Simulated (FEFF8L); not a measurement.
# HoNi₂B₂C: extended fine structure at the Ni K edge at several temperatures

HoNi₂B₂C in the tetragonal space group I4/mmm; a = 3.530 Å and c = 10.383 Å. The EXAFS of the Ni atoms was computed with FEFF from the structure: scattering paths within 4.5 Å, amplitude factor 0.9. Left: the oscillations, weighted by k². Right: the size of their Fourier transform over k from 3 to 10.5 1/Å. The nearest neighbours are four B at 2.08 Å, four Ni at 2.50 Å, four Ho at 3.14 Å and four C at 3.14 Å.

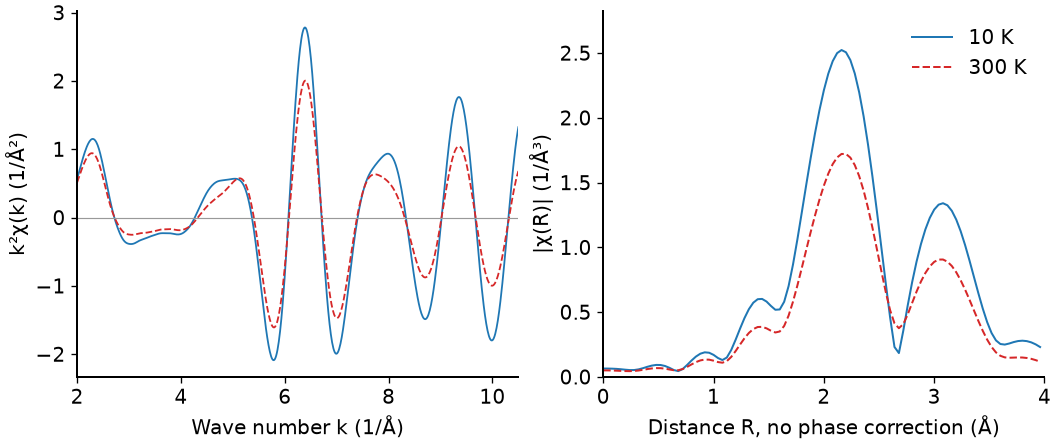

From 10 to 300 K the oscillations between 8 and 12 1/Å shrink to 56 % of their size, and the transform's peak at 2.16 Å, the highest at 10 K, to 68 %. The thermal motion of the atoms smears the distances, which damps the signal more the larger k is. Its size comes from a correlated Debye model with an assumed Debye temperature of 420 K, not from measured or computed vibrations. One Debye temperature serves for all pairs, so stiff bonds are damped too much and soft ones too little. The atoms keep the same mean places at all temperatures: expansion and changes of structure are left out. The cell is a computed one, so distances may differ a little from measured ones.

Measured cost of the runs behind these results (FEFF8L, HoNi2B2C, core hole full), all on 1 thread of Arm Neoverse N1, shared host:

| run | wall time |
| --- | --- |
| EXAFS paths | 18 s |
| EXAFS from stored paths | 0.08 s |

Each time is that of one step. Some steps read the files of earlier runs, which need not all be listed here.
